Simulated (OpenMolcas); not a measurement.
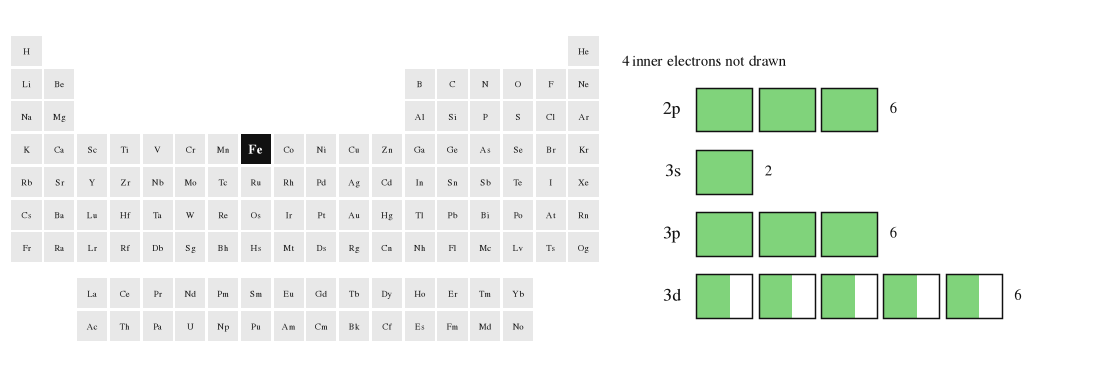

Left, the place of iron in the periodic table; right, the outer shells of the leading configuration of the lowest level: a box for each of the 2l + 1 orbitals, shaded by the share of the shell that is filled, with the electron count at the right.

**Multiconfigurational calculation for Fe²⁺ (part 1 of 2)**

System: Fe²⁺, among 6 point charges of −2 e at 1.97 Å, trigonal antiprism (D3d), axial distortion 0.95, whose field is part of the energies.
Method: state-averaged CASSCF, active space 6 electrons in the shell 3d, basis ANO-RCC-VTZP, DKH2 scalar Hamiltonian, spin-orbit coupling by RASSI with atomic mean-field integrals (OpenMolcas).

### Key numbers

- outcome: converged
- energy of the lowest spin-free term: −1277.00120 hartree
- energy of the lowest spin-orbit level: −1277.00273 hartree
- largest spread among components of a term: 0.0 cm⁻¹
- hardware: 1 thread of Intel Xeon (Granite Rapids), 64 GiB of memory available, shared host
- wall time: 18 s

### Notes

Without dynamic correlation the splittings between terms come out too large, often by 20 to 50 %. Limits: point charges lack covalency, field too small at true ligand charges; small active space favours high spin, ground spin may be wrong.

### Input file
```
&GATEWAY
Coord
1

Fe 0.0 0.0 0.0
Basis=ANO-RCC-VTZP
Group=XYZ
NoMove
AngMom=0.0 0.0 0.0
AMFI
XField
3 Angstrom 0
0.000000 1.552356 1.212885 -2.000000
1.344380 -0.776178 1.212885 -2.000000
1.344380 0.776178 -1.212885 -2.000000
&SEWARD
&RASSCF
FileOrb=start.orb
Symmetry=1
Spin=5
nActEl=6 0 0
Inactive=3 6
Ras2=5 0
CIRoot=5 5 1
SDav=5
CIMx=300
Iter=120 100
PrWF=0.3
OrbListing=Nothing
MaxOrb=0
SupSym
1
15 4 5 6 7 8 12 13 14 15 16 17 18 19 20 21
0
>>> COPY $Project.JobIph JOB001
&RASSCF
FileOrb=start.orb
Symmetry=1
Spin=3
nActEl=6 0 0
Inactive=3 6
Ras2=5 0
CIRoot=45 45 1
SDav=45
CIMx=300
Iter=120 100
PrWF=0.3
OrbListing=Nothing
MaxOrb=0
SupSym
1
15 4 5 6 7 8 12 13 14 15 16 17 18 19 20 21
0
>>> COPY $Project.JobIph JOB002
&RASSCF
FileOrb=start.orb
Symmetry=1
Spin=1
nActEl=6 0 0
Inactive=3 6
Ras2=5 0
CIRoot=50 50 1
SDav=50
CIMx=300
Iter=120 100
PrWF=0.3
OrbListing=Nothing
MaxOrb=0
SupSym
1
15 4 5 6 7 8 12 13 14 15 16 17 18 19 20 21
0
>>> COPY $Project.JobIph JOB003
&RASSI
NrOfJobIphs=3 5 45 50
1 2 3 4 5
1 2 3 4 5 6 7 8 9 10 11 12 13 14 15 16 17 18 19 20 21 22 23 24 25 26 27
28 29 30 31 32 33 34 35 36 37 38 39 40 41 42 43 44 45
1 2 3 4 5 6 7 8 9 10 11 12 13 14 15 16 17 18 19 20 21 22 23 24 25 26 27
28 29 30 31 32 33 34 35 36 37 38 39 40 41 42 43 44 45 46 47 48 49 50
IphNames
JOB001
JOB002
JOB003
EJob
SpinOrbit
DIPRint=1.0
SOCoupling=1000.0
Subsets=2
Property=9
'ANGMOM' 1 'ANGMOM' 2 'ANGMOM' 3 'MLTPL  1' 1 'MLTPL  1' 2 'MLTPL  1' 3
'AMFI' 1 'AMFI' 2 'AMFI' 3
SOProperty=3
'ANGMOM' 1 'ANGMOM' 2 'ANGMOM' 3
```

The file start.orb holds starting orbitals from an earlier step. A driver script formed the levels outside the program, from RASSI's spin-orbit matrix and the active-space energies, averaged over the components of each term or state.

Command:
```bash
OMP_NUM_THREADS=1 MOLCAS_MEM=1689 MOLCAS_PROJECT=a pymolcas a.inp > a.log  # once for each step of the input, in one work folder
```

### The program's output (extracts)
```
--- SEWARD ---
Basis set label: FE.ANO-RCC...6S5P3D2F1G.

      Electronic valence basis set:
      ------------------
      Associated Effective Charge  26.000000 au
      Associated Actual Charge     26.000000 au
      Nuclear Model: Point charge

      Shell  nPrim  nBasis  Cartesian Spherical Contaminant
         s      21       6        X
         p      15       5        X
         d      10       3                 X
         f       6       2                 X
         g       4       1                 X
                  Relativistic Douglas-Kroll-Hess integrals:
                    - DKH order of Hamiltonian: 2
                    - DKH order of Properties : 0
                  Atomic mean-field integrals
--- RASSCF ---
Wave function specifications:
      -----------------------------

      Number of closed shell electrons          18
      Number of electrons in active shells       6
      Max number of holes in RAS1 space          0
      Max nr of electrons in RAS3 space          0
      Number of inactive orbitals                9
      Number of active orbitals                  5
      Number of secondary orbitals              45
      Spin quantum number                      2.0
      State symmetry                             1
Orbital specifications:
      -----------------------

      Symmetry species                           1   2
                                                ag  au
      Frozen orbitals                            0   0
      Inactive orbitals                          3   6
      Active orbitals                            5   0
      RAS1 orbitals                              0   0
      RAS2 orbitals                              5   0
      RAS3 orbitals                              0   0
      Secondary orbitals                        22  23
      Deleted orbitals                           0   0
      Number of basis functions                 30  29
      Number of CSFs                             5
      Number of root(s) required                 5
      Iter CI   SX   CI       RASSCF       Energy    max ROT     max BLB   max BLB  Level Ln srch  Step   QN
          iter iter root      energy       change     param      element    value   shift minimum  type update
 Nr of preliminary CI iterations:   1
      Total energies have been shifted. Add                -1000.00 au
        1   1   16    0  -276.93446280    0.00E+00  -1.25E-01*   7  15 1  1.66E-01*  0.00   0.00    SX    NO
        2   1   22    0  -276.96330755   -2.88E-02*  1.47E-01*   5  11 2  1.60E-01*  0.00   0.00    SX    NO
        3   1   16    0  -276.92468626    3.86E-02*  1.50E-01*   5  11 2 -1.88E-01*  0.00   0.00    SX    NO
        4   1   22    0  -276.95090116   -2.62E-02*  1.65E-01*   5  11 2  2.02E-01*  0.00   0.00    SX    NO
        5   1   15    0  -276.90521869    4.57E-02*  5.21E-02    5  11 2 -2.27E-01*  0.00   0.41    LS   YES
        6   1   17    0  -276.96614346   -6.09E-02* -7.00E-02    5  11 2 -8.38E-02*  0.00   1.87    QN   YES
        7   1   19    0  -276.98457288   -1.84E-02*  1.43E-02    2  11 2  6.94E-03*  0.00   0.91    QN   YES
        8   1   17    0  -276.98480060   -2.28E-04*  4.07E-03    8  16 1  3.19E-03*  0.00   0.69    QN   YES
        9   1   13    0  -276.98487144   -7.08E-05* -6.90E-04    2  11 2 -4.12E-04*  0.00   1.09    QN   YES
       10   1   12    0  -276.98487230   -8.55E-07* -1.58E-04    6  19 1 -7.63E-05   0.00   0.95    QN   YES
       11   1   11    0  -276.98487233   -3.14E-08*  2.85E-05    5  21 1 -2.17E-05   0.00   0.87    QN   YES
       12   1    7    0  -276.98487233   -3.06E-09  -5.61E-06    7  20 1  3.68E-06   0.00   0.93    QN   YES
      Convergence after 12 iterations
       13   1    7    0  -276.98487233   -6.16E-11  -5.61E-06    7  20 1 -9.93E-07   0.00   0.93    QN   YES
      Natural orbitals and occupation numbers for root  1
      sym 1:   1.000000   1.000000   1.000000   1.000000   2.000000
      Natural orbitals and occupation numbers for root  2
      sym 1:   2.000000   1.000000   1.000000   1.000000   1.000000
      Natural orbitals and occupation numbers for root  3
      sym 1:   1.000000   1.000000   2.000000   1.000000   1.000000
::    RASSCF root number  1 Total energy:  -1277.00120468
::    RASSCF root number  2 Total energy:  -1277.00120466
::    RASSCF root number  3 Total energy:  -1276.98875752
::    RASSCF root number  4 Total energy:  -1276.96659740
::    RASSCF root number  5 Total energy:  -1276.96659739
--- RASSCF ---
Wave function specifications:
      -----------------------------

      Number of closed shell electrons          18
      Number of electrons in active shells       6
      Max number of holes in RAS1 space          0
      Max nr of electrons in RAS3 space          0
      Number of inactive orbitals                9
      Number of active orbitals                  5
      Number of secondary orbitals              45
      Spin quantum number                      1.0
      State symmetry                             1
Orbital specifications:
      -----------------------

      Symmetry species                           1   2
                                                ag  au
      Frozen orbitals                            0   0
      Inactive orbitals                          3   6
      Active orbitals                            5   0
      RAS1 orbitals                              0   0
      RAS2 orbitals                              5   0
      RAS3 orbitals                              0   0
      Secondary orbitals                        22  23
      Deleted orbitals                           0   0
      Number of basis functions                 30  29
      Number of CSFs                            45
      Number of root(s) required                45
      Iter CI   SX   CI       RASSCF       Energy    max ROT     max BLB   max BLB  Level Ln srch  Step   QN
          iter iter root      energy       change     param      element    value   shift minimum  type update
 Nr of preliminary CI iterations:   1
      Total energies have been shifted. Add                -1000.00 au
        1   1   13    0  -276.82980055    0.00E+00   3.31E-02    4  12 1 -1.83E-02*  0.00   0.00    SX    NO
        2   1   17    0  -276.82918084    6.20E-04* -3.71E-02    4  11 2 -3.43E-02*  0.00   0.00    SX    NO
        3   1   19    0  -276.82854278    6.38E-04*  5.01E-02    4  11 2  4.17E-02*  0.00   0.00    SX    NO
        4   1   17    0  -276.82549238    3.05E-03*  6.06E-02    4  11 2 -5.85E-02*  0.00   0.00    SX    NO
        5   1   20    0  -276.82458187    9.11E-04*  4.43E-02    4  11 2  7.32E-02*  0.00   0.47    SX   YES
        6   1   17    0  -276.83001121   -5.43E-03*  9.23E-03    4  11 2 -1.74E-02*  0.00   0.74    QN   YES
        7   1   17    0  -276.83080038   -7.89E-04* -1.00E-02    6  12 2 -6.99E-03*  0.00   1.55    SX   YES
        8   1   17    0  -276.83076454    3.58E-05*  8.12E-03    4  11 2  1.02E-02*  0.00   0.46    SX   YES
        9   1   16    0  -276.83086304   -9.85E-05* -2.80E-03    4  11 2 -5.82E-03*  0.00   0.63    QN   YES
       10   1   12    0  -276.83091554   -5.25E-05* -2.79E-04    4  12 1  2.46E-04*  0.00   1.07    QN   YES
       11   1   10    0  -276.83091580   -2.56E-07* -4.12E-05    4  17 1 -3.62E-05   0.00   0.92    QN   YES
       12   1    7    0  -276.83091580   -4.62E-09  -4.55E-06    6  12 2  1.51E-05   0.00   0.86    QN   YES
      Convergence after 12 iterations
       13   1    7    0  -276.83091580   -2.04E-10  -4.55E-06    5  16 1  6.16E-07   0.00   0.86    QN   YES
      Natural orbitals and occupation numbers for root  1
      sym 1:   1.712807   1.872833   0.341038   0.831237   1.242085
      Natural orbitals and occupation numbers for root  2
      sym 1:   1.707151   1.239986   0.828966   0.344070   1.879827
      Natural orbitals and occupation numbers for root  3
      sym 1:   1.479067   0.620305   1.479067   0.620306   1.801255
::    RASSCF root number  1 Total energy:  -1276.90847448
::    RASSCF root number  2 Total energy:  -1276.90847447
::    RASSCF root number  3 Total energy:  -1276.90594868
::    RASSCF root number  4 Total energy:  -1276.89903659
::    RASSCF root number  5 Total energy:  -1276.89800608
::    RASSCF root number  6 Total energy:  -1276.89800608
::    RASSCF root number  7 Total energy:  -1276.89375570
::    RASSCF root number  8 Total energy:  -1276.88895521
::    RASSCF root number  9 Total energy:  -1276.88895520
::    RASSCF root number 10 Total energy:  -1276.88293787
::    RASSCF root number 11 Total energy:  -1276.88293787
::    RASSCF root number 12 Total energy:  -1276.87897156
::    RASSCF root number 13 Total energy:  -1276.87467964
::    RASSCF root number 14 Total energy:  -1276.87467963
::    RASSCF root number 15 Total energy:  -1276.87257844
::    RASSCF root number 16 Total energy:  -1276.87257842
::    RASSCF root number 17 Total energy:  -1276.87185089
::    RASSCF root number 18 Total energy:  -1276.86381166
::    RASSCF root number 19 Total energy:  -1276.86298170
::    RASSCF root number 20 Total energy:  -1276.86279424
::    RASSCF root number 21 Total energy:  -1276.86279423
::    RASSCF root number 22 Total energy:  -1276.86154392
::    RASSCF root number 23 Total energy:  -1276.86154391
::    RASSCF root number 24 Total energy:  -1276.85545379
::    RASSCF root number 25 Total energy:  -1276.85366668
::    RASSCF root number 26 Total energy:  -1276.85366667
::    RASSCF root number 27 Total energy:  -1276.84393786
::    RASSCF root number 28 Total energy:  -1276.83764800
::    RASSCF root number 29 Total energy:  -1276.83705854
::    RASSCF root number 30 Total energy:  -1276.83705853
--- RASSCF ---
Wave function specifications:
      -----------------------------

      Number of closed shell electrons          18
      Number of electrons in active shells       6
      Max number of holes in RAS1 space          0
      Max nr of electrons in RAS3 space          0
      Number of inactive orbitals                9
      Number of active orbitals                  5
      Number of secondary orbitals              45
      Spin quantum number                      0.0
      State symmetry                             1
Orbital specifications:
      -----------------------

      Symmetry species                           1   2
                                                ag  au
      Frozen orbitals                            0   0
      Inactive orbitals                          3   6
      Active orbitals                            5   0
      RAS1 orbitals                              0   0
      RAS2 orbitals                              5   0
      RAS3 orbitals                              0   0
      Secondary orbitals                        22  23
      Deleted orbitals                           0   0
      Number of basis functions                 30  29
      Number of CSFs                            50
      Number of root(s) required                50
      Iter CI   SX   CI       RASSCF       Energy    max ROT     max BLB   max BLB  Level Ln srch  Step   QN
          iter iter root      energy       change     param      element    value   shift minimum  type update
 Nr of preliminary CI iterations:   1
      Total energies have been shifted. Add                -1000.00 au
        1   1   13    0  -276.75450865    0.00E+00  -1.57E-02    7  15 1 -8.96E-03*  0.00   0.00    SX    NO
        2   1   17    0  -276.75440656    1.02E-04* -1.75E-02    4  11 2 -1.72E-02*  0.00   0.00    SX    NO
        3   1   18    0  -276.75419210    2.14E-04* -2.30E-02    4  11 2  2.11E-02*  0.00   0.00    SX    NO
        4   1   17    0  -276.75360831    5.84E-04* -2.91E-02    4  11 2 -2.90E-02*  0.00   0.00    SX    NO
        5   1   19    0  -276.75306949    5.39E-04* -2.40E-02    4  11 2  3.71E-02*  0.00   0.45    SX   YES
        6   1   17    0  -276.75439736   -1.33E-03* -6.64E-03    4  11 2 -1.55E-02*  0.00   0.68    QN   YES
        7   1   15    0  -276.75478931   -3.92E-04* -1.92E-03    5  10 2 -2.35E-03*  0.00   1.23    QN   YES
        8   1   12    0  -276.75480356   -1.42E-05*  2.45E-04    4  17 1 -1.27E-04*  0.00   0.92    QN   YES
        9   1    9    0  -276.75480373   -1.70E-07*  2.78E-05    6  12 2  6.02E-05   0.00   0.90    QN   YES
       10   1    6    0  -276.75480374   -4.33E-09  -2.33E-06    6  12 2 -6.13E-06   0.00   0.93    QN   YES
      Convergence after 10 iterations
       11   1    6    0  -276.75480374   -6.43E-11  -2.33E-06    5  10 2  5.32E-07   0.00   0.93    QN   YES
      Natural orbitals and occupation numbers for root  1
      sym 1:   0.132232   0.132232   1.915581   1.915581   1.904374
      Natural orbitals and occupation numbers for root  2
      sym 1:   0.796960   0.333954   1.934357   1.720642   1.214087
      Natural orbitals and occupation numbers for root  3
      sym 1:   1.712495   1.216710   0.796873   0.333956   1.939966
::    RASSCF root number  1 Total energy:  -1276.87434756
::    RASSCF root number  2 Total energy:  -1276.86210295
::    RASSCF root number  3 Total energy:  -1276.86210295
::    RASSCF root number  4 Total energy:  -1276.85784943
::    RASSCF root number  5 Total energy:  -1276.84797699
::    RASSCF root number  6 Total energy:  -1276.84797698
::    RASSCF root number  7 Total energy:  -1276.84537333
::    RASSCF root number  8 Total energy:  -1276.83753308
::    RASSCF root number  9 Total energy:  -1276.83753307
::    RASSCF root number 10 Total energy:  -1276.83277209
::    RASSCF root number 11 Total energy:  -1276.82776285
::    RASSCF root number 12 Total energy:  -1276.82776283
::    RASSCF root number 13 Total energy:  -1276.82718773
::    RASSCF root number 14 Total energy:  -1276.82631553
::    RASSCF root number 15 Total energy:  -1276.82459969
::    RASSCF root number 16 Total energy:  -1276.82459968
::    RASSCF root number 17 Total energy:  -1276.82419707
::    RASSCF root number 18 Total energy:  -1276.81386664
::    RASSCF root number 19 Total energy:  -1276.81386664
::    RASSCF root number 20 Total energy:  -1276.80978694
::    RASSCF root number 21 Total energy:  -1276.80816602
::    RASSCF root number 22 Total energy:  -1276.80816602
::    RASSCF root number 23 Total energy:  -1276.79957774
::    RASSCF root number 24 Total energy:  -1276.79340286
::    RASSCF root number 25 Total energy:  -1276.79340285
::    RASSCF root number 26 Total energy:  -1276.78904497
::    RASSCF root number 27 Total energy:  -1276.77521349
::    RASSCF root number 28 Total energy:  -1276.77521349
::    RASSCF root number 29 Total energy:  -1276.76522676
::    RASSCF root number 30 Total energy:  -1276.75970262
```

(Continued in part 2.)
